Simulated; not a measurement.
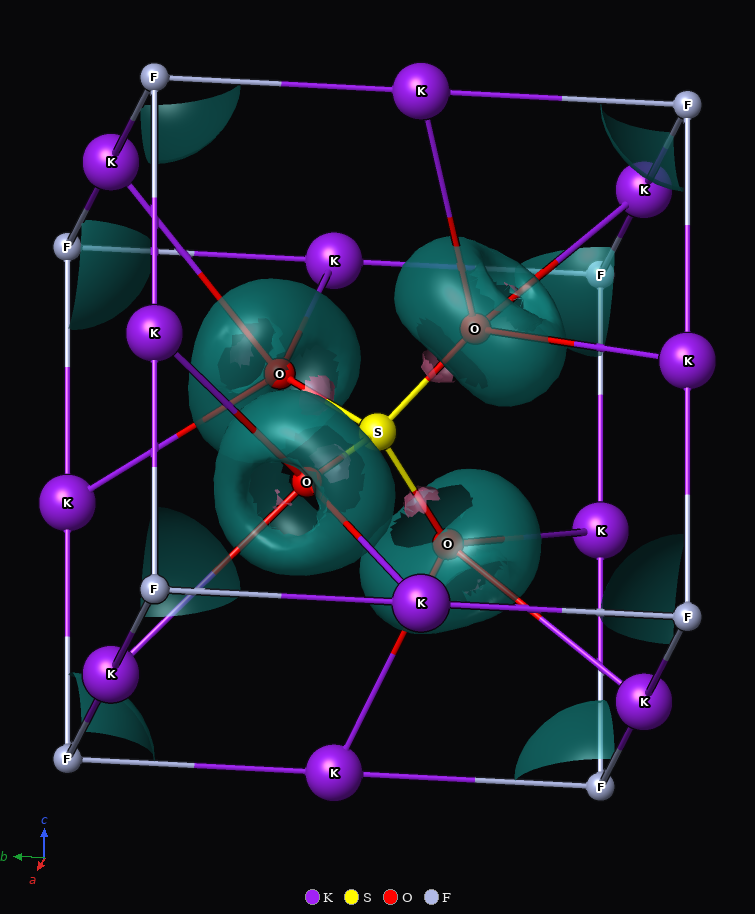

Figure 1: K3SO4F. Density of the crystal less the densities of its K sublattice and of the rest (S, O and F), each computed alone with the atoms in place (the rest with spin, the K sublattice without): teal surfaces at +0.04 and pink ones at −0.04 e/Å³, in the conventional cell seen at an oblique angle (the regions close to the nuclei are left out). Cores are masked to 1.0 Å (K), 0.7 Å (S), 0.6 Å (O) and 0.6 Å (F).

Space group P-43m. The cell comes from a database of computed structures, not from a measurement.

Level of theory: DFT PBEsol, scalar-relativistic, plane waves, PAW.

In a PAW calculation such maps are meaningful between the atoms, not at the nuclei.

```
K S O F
1.0
     5.46710    0.00000    0.00000
     0.00000    5.46710    0.00000
     0.00000    0.00000    5.46710
K S O F
3 1 4 1
Direct
  0.50000 0.00000 0.00000
  0.00000 0.00000 0.50000
  0.00000 0.50000 0.00000
  0.50000 0.50000 0.50000
  0.34211 0.34211 0.65789
  0.34211 0.65789 0.34211
  0.65789 0.34211 0.34211
  0.65789 0.65789 0.65789
  0.00000 0.00000 0.00000
```

> How does charge move when the K sublattice is put in?

Over the whole cell, outside the masked cores, the largest gain lies at the edge of the masked core of O, and the largest loss lies at the edge of the masked core of O. About 0.4 e is rearranged for each K atom. By Bader's partition K carries +0.87 e, so it gives electrons to the rest.

> What is E(crystal) − E(K sublattice) − E(rest) for each K atom?

E(crystal) − E(K sublattice) − E(rest) is −6.1 eV for each K atom (negative: bound). The references are the frozen sublattices, not the elements, so this isn't a formation energy. A moment in a sublattice run without spin would make it less negative.

Run times: 2.2 min (whole crystal), 2.6 min (the rest) and 22 s (sublattice K), on 2 threads of Intel(R) Xeon(R) Processor @ 2.50GHz (Skylake/Cascade Lake), on a shared host.
